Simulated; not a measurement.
**One crystal, many levels of theory: SrLi2SnS4 (I-42m)**

Which level of theory is worth its cost for the gap of SrLi2SnS4 (I-42m)?

Method: density functionals, hybrids and G0W0, plane waves, PAW.

In doubt: masses and optical values from hybrid runs of this build are listed as unsure (step 6), which bears on the screening that GW takes from such a start.

### Step 1. The structure

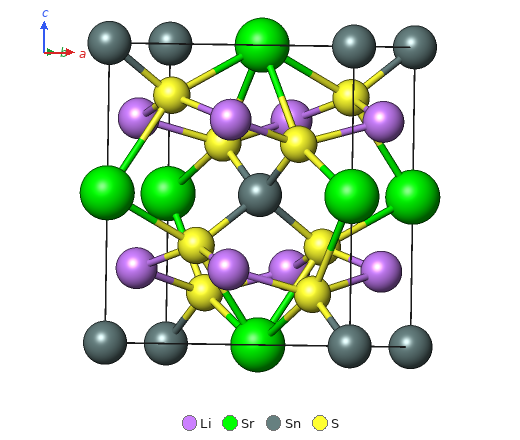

The cell as given, slightly off an axis (lithium purple, strontium green, tin teal, sulfur yellow). This picture shows the conventional cell, with its axes. Bonds to atoms that aren't drawn are left out. Some periodic images of atoms are drawn too.

The cell and positions come from the Crystallography Open Database and are kept as given unless a step says otherwise. The default PAW set here is soft_2. Its files were made with PBE.

### Step 2. PBE on the 6×6×6 mesh

The cheap functional maps the bands first; the places of the edges decide which points the dearer methods must see.

This step: DFT, PBE, plane waves, PAW.

Contents of input.yaml:

```yaml
crystal:
  lattice:
    - [-3.3295, 3.3295, 3.959]
    - [3.3295, -3.3295, 3.959]
    - [3.3295, 3.3295, -3.959]
  atoms:
    - { symbol: Li, position: [0.25, 0.75, 0.5] }
    - { symbol: Li, position: [0.75, 0.25, 0.5] }
    - { symbol: Sr, position: [0.5, 0.5, 0.0] }
    - { symbol: Sn, position: [0.0, 0.0, 0.0] }
    - { symbol: S, position: [0.03526, 0.03526, 0.4132] }
    - { symbol: S, position: [0.96474, 0.37794, 0.0] }
    - { symbol: S, position: [0.62206, 0.62206, 0.5868] }
    - { symbol: S, position: [0.37794, 0.96474, 0.0] }
kpoints:
  mp_grid: { grid: [6, 6, 6] }
  band_path:
    path:
      - [[0.0, 0.0, 0.0], [0.0, 0.0, 0.5], [0.25, 0.25, 0.25], [0.0, 0.5, 0.0], [0.0, 0.0, 0.0], [0.5, 0.5, -0.5], [0.42681823, 0.57318177, -0.42681823]]
      - [[-0.42681823, 0.42681823, 0.42681823], [0.0, 0.0, 0.0]]
      - [[0.0, 0.0, 0.5], [-0.35363646, 0.35363646, 0.5]]
      - [[0.5, 0.5, -0.35363646], [0.5, 0.5, -0.5]]
    npoints: 10
hamiltonian:
  xc: pbe
scf:
  occupations: { method: fermi_dirac, width: 0.02 }
  n_extra_bands: 6
output:
  eigenvalues: true
  write_density: true
  write_potential: true
  elf: true
  volumetric_format: npy
```

Launch:

```console
$ dft run input.yaml --threads 2 --pin off --max-ram 92160MiB --backend cuda --events-out ev --progress --plain --runs-dir out --devices 1 --max-vram 13GiB  # rebuilt from the run's record
```

Numbers of over 12 decimals in the logs are rounded to 6 here.

The program printed:

```text
scf.n_extra_bands = 6 over 27 filled bands (N_el = 54.0): the run solves 33 bands
GPUs: using 1 of 1 available (devices: 1).
Engine: dft, x86_64-unknown-linux-gnu
Pseudopotentials: kind: paw
Pseudopotential: Li, paw, valence charge 3, recommended cutoff 420 eV (normal), Li.paw
Pseudopotential: Sr, paw, valence charge 10, recommended cutoff 420 eV (normal), Sr.paw
Pseudopotential: Sn, paw, valence charge 14, recommended cutoff 420 eV (normal), Sn.paw
Pseudopotential: S, paw, valence charge 6, recommended cutoff 420 eV (normal), S.paw
Functional definition: PBE
  parameter kappa = 0.804
  parameter beta = 0.066725
  exchange = pbe_x(kappa = kappa, mu = beta*pi^2/3)
  correlation = pbe_c(beta = beta)
device memory: the entry about to start is reckoned to put 2.6 GiB on a device that reports 40.9 GiB free (of which the cap on the GPU budget leaves the run 13.0 GiB)
GPU FFT provider: cuFFT
GPU libraries: cuBLAS 13.8.2, cuFFT 12.4.0, cuSOLVER 12.3.4
Crystal: 8 atoms, lattice volume = 175.551 Å³
Basis set: ecut = 420 eV, 3445 PW (Γ)
Bands: 33, of which v1, the nominal top of the filled ones, is band 27 counted from 1 (26 counted from 0)
Symmetry: 8 space group operations
Space group: I-42m (ITA 121), of the structure as read, at distance tolerance 5.6e-5 Å
k-points: 30 of 216 (time reversal used)
Non-local potential: Li, projectors of the file, l = 0: 3, l = 1: 2, l = 2: 1
Non-local potential: Sr, projectors of the file, l = 0: 3, l = 1: 2, l = 2: 2
Non-local potential: Sn, projectors of the file, l = 0: 2, l = 1: 2, l = 2: 2, l = 3: 2
Non-local potential: S, projectors of the file, l = 0: 2, l = 1: 2, l = 2: 2
PAW form: soft (Blöchl's): semilocal exchange-correlation on the pseudo side does not see the compensation charge
PAW one-centre angular grid: Li, 110 points (default); XC on 64 Gauss nodes
PAW one-centre angular grid: Sr, 110 points (default); XC on 64 Gauss nodes
PAW one-centre angular grid: Sn, 590 points (default); XC on 64 Gauss nodes
PAW one-centre angular grid: S, 110 points (default); XC on 64 Gauss nodes
Initial density: superposition of atomic densities (neutral atoms: chi_scale 0, normalization atom), corrected by the library's trained network
Initial wavefunctions: pseudopotential atomic-orbital guess
GPU buffer pool allocated for 91125 grid points (all kernels)
GPU transforms: local potential and band sums: pruned to the plane-wave sphere, on 45×45×45
Functional: x = pbe(κ = 0.804, μ = 0.219515), c = pbe(β = 0.066725)
SCF iter   1: F=—  HF=-13595.930000 eV  |F-HF|=—  |Δ(HF+E_count)|=         —  Δρ=8.60e-4  dr2=1.17e-3  ethr=1.77e-3  ⟨swp⟩=9.5  Hψ=5784  notcnv=0
preconditioner: auto → Resta (q_TF=auto, 2.242 Å⁻¹)  ε∞=3.5  [insulator: Δε(μ)=2.669 eV  Ē_g=10.823 eV  σ=0.020 eV  W_gap=1.00  n_scr=26 (ndim 8)  ℏωp=17.3 eV  f_vac=0.016  D(μ)=0.00/eV (n_scr^D=0)  ε∞_Penn≈3.5]
SCF iter   2: F=—  HF=-13595.930676 eV  |F-HF|=—  |Δ(HF+E_count)|=   6.76e-4  Δρ=4.56e-4  dr2=2.51e-4  ethr=2.17e-6  ⟨swp⟩=3.0  Hψ=2510  notcnv=0  defer=57
SCF iter   3: F=—  HF=-13595.930845 eV  |F-HF|=—  |Δ(HF+E_count)|=   1.69e-4  Δρ=2.75e-4  dr2=8.38e-5  ethr=4.66e-7  ⟨swp⟩=2.0  Hψ=1503  notcnv=0  defer=57
SCF iter   4: F=—  HF=-13595.931197 eV  |F-HF|=—  |Δ(HF+E_count)|=   3.52e-4  Δρ=7.07e-5  dr2=9.05e-6  ethr=1.55e-7  ⟨swp⟩=2.0  Hψ=1695  notcnv=0  defer=57
SCF iter   5: F=—  HF=-13595.931195 eV  |F-HF|=—  |Δ(HF+E_count)|=   1.57e-6  Δρ=2.03e-5  dr2=1.09e-6  ethr=1.68e-8  ⟨swp⟩=2.0  Hψ=1537  notcnv=0  defer=57
SCF iter   6: F=—  HF=-13595.931195 eV  |F-HF|=—  |Δ(HF+E_count)|=   8.07e-8  Δρ=7.47e-6  dr2=1.12e-7  ethr=2.01e-9  ⟨swp⟩=2.0  Hψ=1625  notcnv=0  defer=57
SCF iter   7: F=-13595.931195 eV  HF=-13595.931195 eV  |F-HF|=3.84e-9  |Δ(HF+E_count)|=   1.08e-8  Δρ=1.47e-6  dr2=6.79e-9  ethr=1.85e-10  ⟨swp⟩=8.3  Hψ=3448  notcnv=0
SCF 1 converged in 7 iterations: F = -13595.931195 eV  dr2 = 6.79e-9
[...]
device memory: the entry about to start is reckoned to put 1.9 GiB on a device that reports 47.4 GiB free (of which the cap on the GPU budget leaves the run 13.0 GiB)
NSCF: frozen V_eff on 94 k-points
SCF converged after 7 iterations
Free energy (F): -13595.931195 eV
Harris-Foulkes:  -13595.931195 eV  (|F-HF|=3.84e-9)
Internal energy: -13595.931195 eV  (E = F + TS)
E sigma→0 (E₀):  -13595.931195 eV
Fermi energy:    6.384310 eV
--- Per-component energies (eV) ---
  E_band       = -421.799633
  E_kinetic    = 907.309904
  E_local      = -2750.249421  (includes V_loc(G=0)·N_el)
  E_nonlocal   = 218.750018
  E_hartree    = 1145.237255
  E_xc         = -967.606003
  E_vxc        = -638.253080  (∫ρ·V_xc dr)
  E_paw        = -9279.958045  (= ΣΔE_a)
  E_vpaw       = -449.829421  (= ΣTr[D̂ρ^β])
  E_aug_tail   = 0.000042  (compensation charges beyond the density's cutoff)
  E_ewald      = -2869.414945
  E_smearing   = -0.000000  (= −TS)
  E_closure    = 0.000000  (closes the sum)
  Σ components = -13595.931195   (vs F -13595.931195, Δ=0.00e0)
--- Band table (eV; the first three rows and the last of 30) ---
  k-point 0: bands = [... 23 lower, 4.0762, 4.5914, 4.6736, 4.6736, 7.7472, 8.9843, 9.7274, 10.1199, ... 2 higher]
  k-point 1: bands = [... 23 lower, 4.2522, 4.3495, 4.5217, 4.5455, 7.9932, 8.9411, 9.3548, 10.0382, ... 2 higher]
  k-point 2: bands = [... 23 lower, 4.0453, 4.1591, 4.3100, 4.5461, 8.0940, 9.0922, 9.4290, 9.7118, ... 2 higher]
  k-point 29: bands = [... 23 lower, 3.3064, 4.5728, 4.5728, 5.0506, 7.7232, 9.2158, 9.2158, 9.5539, ... 2 higher]
```

Elapsed: 10 s, on 1 × NVIDIA H100 80GB HBM3 (shared by 6 runs) with 2 threads of AMD EPYC 7R13 (Zen 3), shared host; peak memory 1 GiB.

Numbers from this step:

| Item | Value |
| --- | --- |
| filled bands | 27 |
| gap | 2.673 eV |
| valence top at | M |
| conduction bottom at | M |
| least direct gap | 2.673 eV |

The gap is direct, at (0.500, 0.500, -0.500).

### Step 3. PBE+SOC on the 6×6×6 mesh

Spin-orbit coupling can split or shift the edges; a non-collinear run measures by how much.

This step: DFT, PBE with spin-orbit coupling, plane waves, PAW.

input.yaml, the sections that differ from step 2:

```yaml
kpoints:
  mp_grid: { grid: [6, 6, 6] }
  band_path:
    path:
      - [0.0, 0.0, 0.0]
      - [0.0, 0.0, 0.5]
      - [0.25, 0.25, 0.25]
      - [0.0, 0.5, 0.0]
      - [0.5, 0.5, -0.5]
      - [0.42681823, 0.57318177, -0.42681823]
      - [-0.42681823, 0.42681823, 0.42681823]
      - [-0.35363646, 0.35363646, 0.5]
    npoints: 1
scf:
  occupations: { method: fixed }
  n_extra_bands: 12
magnetization:
  noncollinear: true
  spin_orbit: true
output:
  eigenvalues: true
# crystal, hamiltonian: as in step 2
```

The program printed:

```text
[...]
GPUs: using 1 of 1 available (devices: 1).
[...]
non-collinear run that drives no moment, with spin-orbit: no starting moment large enough to seed its density (crystal.atoms[].spin), no starting occupations that ask for one, no magnetisation constraint and no magnetic field, so the semilocal B_xc is pinned to zero
[...]
GPU FFT provider: cuFFT
GPU libraries: cuBLAS 13.8.2, cuFFT 12.4.0, cuSOLVER 12.3.4
Crystal: 8 atoms, lattice volume = 175.551 Å³
Basis set: ecut = 420 eV, 3445 PW (Γ)
Bands: 66, of which v1, the nominal top of the filled ones, is band 54 counted from 1 (53 counted from 0)
Symmetry: 8 space group operations + 8 with time reversal
[...]
k-points: 30 of 216 (time reversal used)
Projection manifold: j_resolved (fully-relativistic pseudo-atomic orbitals)
[...]
GPU buffer pool allocated for 91125 grid points (all kernels)
[...]
site 2: m = (+0.0000, +0.0000, +0.0000) μB, |m| = 0.0000 μB  (R = 1.27 Å)
  site 3: m = (+0.0000, +0.0000, +0.0000) μB, |m| = 0.0000 μB  (R = 0.98 Å)
  site 4: m = (+0.0000, +0.0000, +0.0000) μB, |m| = 0.0000 μB  (R = 0.98 Å)
  site 5: m = (+0.0000, +0.0000, +0.0000) μB, |m| = 0.0000 μB  (R = 0.98 Å)
  site 6: m = (+0.0000, +0.0000, +0.0000) μB, |m| = 0.0000 μB  (R = 0.98 Å)
  site 7: m = (+0.0000, +0.0000, +0.0000) μB, |m| = 0.0000 μB  (R = 0.98 Å)
Free energy (F): -13598.706052 eV
[...]
Internal energy: -13598.706052 eV  (E = F + TS)
E sigma→0 (E₀):  -13598.706052 eV
Fermi energy:    5.050377 eV
[...]
--- Band table (eV; the first three rows and the last of 30) ---
  k-point 0: bands = [... 50 lower, 4.6706, 4.6706, 4.7072, 4.7072, 7.7490, 7.7490, 8.9835, 8.9835, ... 8 higher]
  k-point 1: bands = [... 50 lower, 4.5024, 4.5061, 4.5683, 4.5701, 7.9933, 7.9973, 8.9391, 8.9414, ... 8 higher]
  k-point 2: bands = [... 50 lower, 4.3076, 4.3154, 4.5384, 4.5551, 8.0961, 8.0963, 9.0907, 9.0924, ... 8 higher]
  k-point 29: bands = [... 50 lower, 4.5847, 4.5847, 5.0504, 5.0504, 7.7267, 7.7267, 9.1365, 9.1365, ... 8 higher]
[key lines of the parts left out:]
SCF converged after 9 iterations
Magnetization: |M| = 0.0000 μB,  M = (+0.0000, +0.0000, +0.0000) μB
```

Run time: 16 s. Hardware: 1 × NVIDIA H100 80GB HBM3 (shared by 6 runs) with 2 threads; peak memory 1 GiB; 7.1 s of CPU time.

This step gave:

| Item | Value |
| --- | --- |
| gap | 2.676 eV |
| valence top at | M |
| conduction bottom at | M |
| least direct gap | 2.676 eV |

The gap is that of PBE.

### Step 4. HSE06 on the 4×4×4 mesh

The screened hybrid is the usual rung above semilocal functionals: a quarter of exact exchange, cut off beyond a few ångström.

This step: DFT, HSE06, plane waves, PAW.

Edit input.yaml of step 3 so:

```diff
@@ -15,3 +15,3 @@
 kpoints:
-  mp_grid: { grid: [6, 6, 6] }
+  mp_grid: { grid: [4, 4, 4] }
   band_path:
@@ -28,9 +28,6 @@
 hamiltonian:
-  xc: pbe
+  xc: hse06
 scf:
   occupations: { method: fixed }
-  n_extra_bands: 12
-magnetization:
-  noncollinear: true
-  spin_orbit: true
+  n_extra_bands: 6
 output:
```

The program printed:

```text
[...]
GPUs: using 1 of 1 available (devices: 1).
[...]
davidson cushion auto → on  (no smearing: the cushion is to keep the highest requested band from converging to the state above it; pin scf.eigensolver.cushion to override)
[...]
GPU FFT provider: cuFFT
GPU libraries: cuBLAS 13.8.2, cuFFT 12.4.0, cuSOLVER 12.3.4
Crystal: 8 atoms, lattice volume = 175.551 Å³
Basis set: ecut = 420 eV, 3445 PW (Γ)
[...]
Fermi energy:    4.367550 eV
[...]
--- Band table (eV; the first three rows and the last of 13) ---
  k-point 0: bands = [... 23 lower, 3.3477, 3.9117, 4.0069, 4.0069, 8.1544, 9.3305, 10.1268, 10.5331, ... 2 higher]
  k-point 1: bands = [... 23 lower, 3.4825, 3.5322, 3.7685, 3.8166, 8.4997, 9.3018, 9.6610, 10.3309, ... 2 higher]
  k-point 2: bands = [... 23 lower, 2.9845, 3.2511, 3.2568, 3.8348, 8.6491, 9.7435, 10.0414, 10.3168, ... 2 higher]
  k-point 12: bands = [... 23 lower, 2.5559, 3.8593, 3.8593, 4.3676, 8.1237, 9.5754, 9.5754, 9.9889, ... 2 higher]
[key lines of the parts left out:]
Free energy (F): -13605.519740 eV
```

The job ended after 36 s (1 × NVIDIA H100 80GB HBM3 (shared by 6 runs) with 2 threads; peak memory 1.3 GiB; 56 s of CPU time).

This step gave:

| Property | Result |
| --- | --- |
| gap | 3.756 eV |
| valence top at | k = (-0.500, -0.500, -0.500) |
| conduction bottom at | M |
| least direct gap | 3.756 eV |

The gap stands +1.08 eV against PBE.

### Step 5. G0W0@PBE, 4×4×4 mesh, 883 empty bands, screening to 170 eV

Now the one-shot GW correction: screening in the RPA, then the self-energy of the levels asked for.

This step: G0W0 on PBE, plane waves, PAW.

Contents of input.yaml:

```yaml
crystal:
  lattice:
    - [-3.3295, 3.3295, 3.959]
    - [3.3295, -3.3295, 3.959]
    - [3.3295, 3.3295, -3.959]
  atoms:
    - { symbol: Li, position: [0.25, 0.75, 0.5] }
    - { symbol: Li, position: [0.75, 0.25, 0.5] }
    - { symbol: Sr, position: [0.5, 0.5, 0.0] }
    - { symbol: Sn, position: [0.0, 0.0, 0.0] }
    - { symbol: S, position: [0.03526, 0.03526, 0.4132] }
    - { symbol: S, position: [0.96474, 0.37794, 0.0] }
    - { symbol: S, position: [0.62206, 0.62206, 0.5868] }
    - { symbol: S, position: [0.37794, 0.96474, 0.0] }
kpoints:
  mp_grid: { grid: [4, 4, 4] }
hamiltonian:
  xc: pbe
scf:
  occupations: { method: fixed }
gw:
  n_empty_bands: 883
  ecut_chi: 170.0
  qp_bands: [v2, c2]
  qp_kpoints: band_edges
  screening: { model: contour_deformation }
```

The program printed:

```text
GPUs: using 1 of 1 available (devices: 1).
[...]
GPU FFT provider: cuFFT
GPU libraries: cuBLAS 13.8.2, cuFFT 12.4.0, cuSOLVER 12.3.4
Crystal: 8 atoms, lattice volume = 175.551 Å³
Basis set: ecut = 420 eV, 3445 PW (Γ)
Bands: 35, of which v1, the nominal top of the filled ones, is band 27 counted from 1 (26 counted from 0)
[... 1 set-up line as in the run before ...]
[...]
k-points: 13 of 64 (time reversal used)
[...]
1    29      8.9621    -5.0852    -3.8143    -9.2038  0.8051     9.2675     9.2664  root
[...]
12    26      4.5728   -17.7449     2.1114   -14.5980  0.7543     3.5190     3.5373  root
    12    27      5.0506   -18.0946     2.0169   -15.0424  0.7580     3.9987     4.0155  root
    12    28      7.7232    -8.5642    -3.8924   -12.9071  0.7982     8.1758     8.1737  root
    12    29      9.2158    -7.0772    -3.9291   -11.3380  0.7990     9.5489     9.5475  root
[key lines of the parts left out:]
SCF converged after 6 iterations
Free energy (F): -13595.931176 eV
Fermi energy:    5.050584 eV
```

Elapsed: 2.7 min, on 1 × NVIDIA H100 80GB HBM3 (shared by 6 runs) with 2 threads; peak memory 3.6 GiB.

This step gave:

```
bands summed                                 : 910
RPA ε∞ on this mesh (eigenvalues)            : 4.579, 4.718, 4.718
plane waves in the screening matrix          : 881
G0W0 gap on the mesh                         : 4.114 eV
k of the valence top                         : -0.5, -0.5, -0.5
k of the conduction bottom                   : 0, 0, 0
starting gap on the mesh                     : 2.673 eV
least direct G0W0 gap on the computed points : 4.158 eV
```

The gap on the mesh goes from 2.67 eV to 4.11 eV, a correction of +1.44 eV, though a band edge has moved to another state.

### Step 6. G0W0@HSE06, 4×4×4 mesh, 410 empty bands, screening to 102 eV

The same correction from a different start measures what one shot leaves open. Bands and cutoff are not those of the step before, so part of the change comes from them.

This step: G0W0 on HSE06, plane waves, PAW.

Edit input.yaml of step 5 so:

```diff
@@ -17,3 +17,3 @@
 hamiltonian:
-  xc: pbe
+  xc: hse06
 scf:
@@ -21,4 +21,4 @@
 gw:
-  n_empty_bands: 883
-  ecut_chi: 170.0
+  n_empty_bands: 410
+  ecut_chi: 102
   qp_bands: [v2, c2]
```

The program printed:

```text
GPUs: using 1 of 1 available (devices: 1).
[...]
GPU FFT provider: cuFFT
GPU libraries: cuBLAS 13.8.2, cuFFT 12.4.0, cuSOLVER 12.3.4
Crystal: 8 atoms, lattice volume = 175.551 Å³
Basis set: ecut = 420 eV, 3445 PW (Γ)
Bands: 35, of which v1, the nominal top of the filled ones, is band 27 counted from 1 (26 counted from 0)
[... 1 set-up line as in the run before ...]
[...]
k-points: 13 of 64 (time reversal used)
[...]
1    28      8.4997   -10.0077    -3.5776   -14.0995  0.8121     9.0160     9.0138  root
     1    29      9.3018    -4.7347    -3.5200    -8.5027  0.8314     9.5503     9.5497  root
[...]
12    26      3.8593   -17.7956     2.0568   -15.3059  0.7873     3.4243     3.4264  root
    12    27      4.3676   -18.1254     1.9887   -15.7104  0.7904     3.9394     3.9413  root
    12    28      8.1237    -8.1177    -3.5638   -12.1283  0.8261     8.5719     8.5703  root
    12    29      9.5754    -6.8070    -3.6163   -10.7451  0.8255     9.8982     9.8973  root
[key lines of the parts left out:]
Free energy (F): -13605.519740 eV
Fermi energy:    4.367580 eV
```

The job ended after 87 s (1 × NVIDIA H100 80GB HBM3 (shared by 6 runs) with 2 threads; peak memory 2.2 GiB; 1.9 min of CPU time).

Numbers from this step:

| Item | Value |
| --- | --- |
| bands summed | 437 |
| RPA ε∞ on this mesh (eigenvalues) | 3.839, 3.928, 3.928 |
| plane waves in the screening matrix | 411 |
| G0W0 gap on the mesh | 4.604 eV |
| k of the valence top | -0.5, -0.5, -0.5 |
| k of the conduction bottom | 0, 0, 0 |
| starting gap on the mesh | 3.756 eV |
| least direct G0W0 gap on the computed points | 4.629 eV |

Against the run with 4×4×4 mesh, 883 empty bands, screening to 170 eV on PBE, the gap moves by +0.49 eV, while the start moved by +1.08 eV.

### Step 7. Gap and cost by level

Times are wall times on 1 × NVIDIA H100 80GB HBM3 (shared by 6 runs) with 2 threads of AMD EPYC 7R13 (Zen 3), shared host, good to a factor of about two. G0W0 rows are gaps on the mesh, lowered by the amount that the mesh misses the start's edges, a rough step that assumes the same correction there, and left as they are where G0W0 moved an edge. Each GW time includes its own self-consistent start, and the row with a band path holds that path's cost.

```
     level   mesh  empty bands, cutoff  gap (eV)  least direct gap (eV)     time
       PBE  6×6×6                    -      2.67                   2.67     10 s
   PBE+SOC  6×6×6                    -      2.68                   2.68     16 s
     HSE06  4×4×4                    -      3.76                   3.76     36 s
  G0W0@PBE  4×4×4          883, 170 eV      4.11                      -  2.7 min
G0W0@HSE06  4×4×4          410, 102 eV      4.60                      -     87 s
```

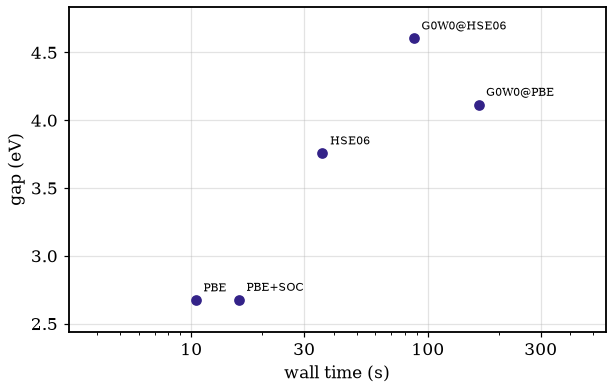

Gap against wall time for each level.

### Step 8. Summary of results

```
PBE              : 2.67 eV
PBE+SOC          : 2.68 eV
HSE06            : 3.76 eV
G0W0@PBE         : 4.11 eV (910 bands)
G0W0@HSE06       : 4.60 eV (437 bands)
how G0W0 is read : gap on the mesh, lowered by the amount that the mesh misses the start's edges, a rough step that assumes the same correction there
known limits     : not at the basis limit; no spin-orbit coupling
```

No functional comes within 0.25 eV of G0W0@PBE. Of the functionals, HSE06 lies nearest G0W0@PBE (−0.36 eV), at 0.22 times its time. The G0W0 values span 0.49 eV over their starting points, which themselves span 1.08 eV; the highest and lowest are at different counts of bands, so the spread is not like for like. Spin-orbit coupling changes the PBE gap by +0.004 eV; only rows marked SOC hold it. G0W0 puts an edge on another state, which the coupling can shift by another amount. The G0W0 rows differ in bands and cutoff, so their differences hold a basis part of either sign. Bands and cutoff are finite, so the gap is not at the basis limit. The miss can reach some tenths of an eV and take either sign; the mesh is an error of its own.

[Paths, hosts, dates, memory and timing lines, banners, echoed tables and standing remarks are left out of the program output.]

[Logs are printed without paths, hosts, clocks, repeated set-up lines and the standing remarks that a program may print on its own settings, such as how far it seeks lower states.]

[Runs of the session that timed out or met a known fault of the program may be left out.]

[Cells called generated may have been cut or substituted from an entry of the Crystallography Open Database or the Materials Project.]

[Hosts, paths, dates, database ids (printed as entryN), source tags and the programs' standing remarks are cut or masked in the printed files.]
